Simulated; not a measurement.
# How the atoms of CdGeAs₂ vibrate

CdGeAs₂ in the tetragonal space group I4̄2d. The arrows show how the atoms move in two of the vibrations at the zone centre; half a period later all arrows turn round. Modes computed with PBEsol by linear response (a plane-wave cutoff of 420 eV and 8 × 8 × 8 k-points), at the computed lattice constants.

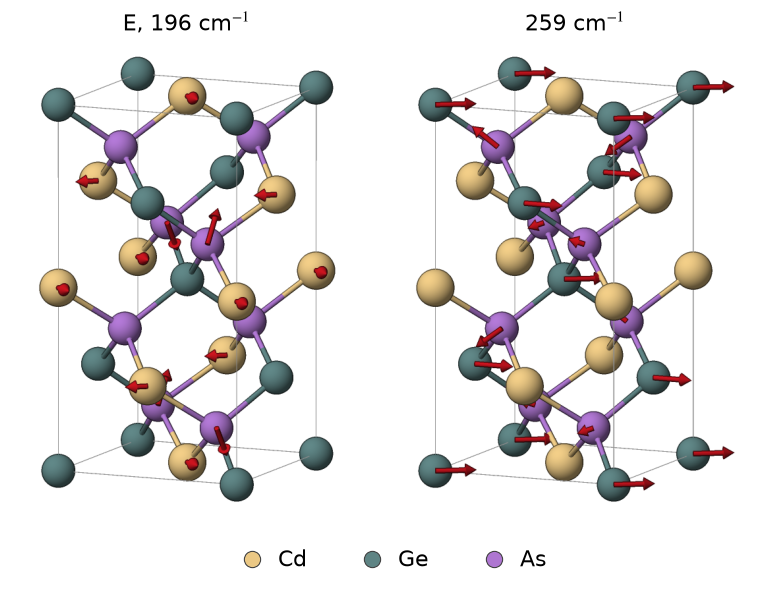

- The E mode at 196 cm⁻¹ is twofold, so the motion can also point elsewhere; in it As has 67 % of the kinetic energy.
- The mode at 259 cm⁻¹ is twofold, so the motion can also point elsewhere; in it Ge has 53 % of the kinetic energy.

Cost of the run (DFPT phonons, PBEsol, CdGeAs2, 8 atoms, k-mesh 8×8×8, cutoff 420 eV): 15 s of wall time on 1 × NVIDIA GB200 (shared by up to 2 runs) with 16 threads of Arm Neoverse V2, shared host.
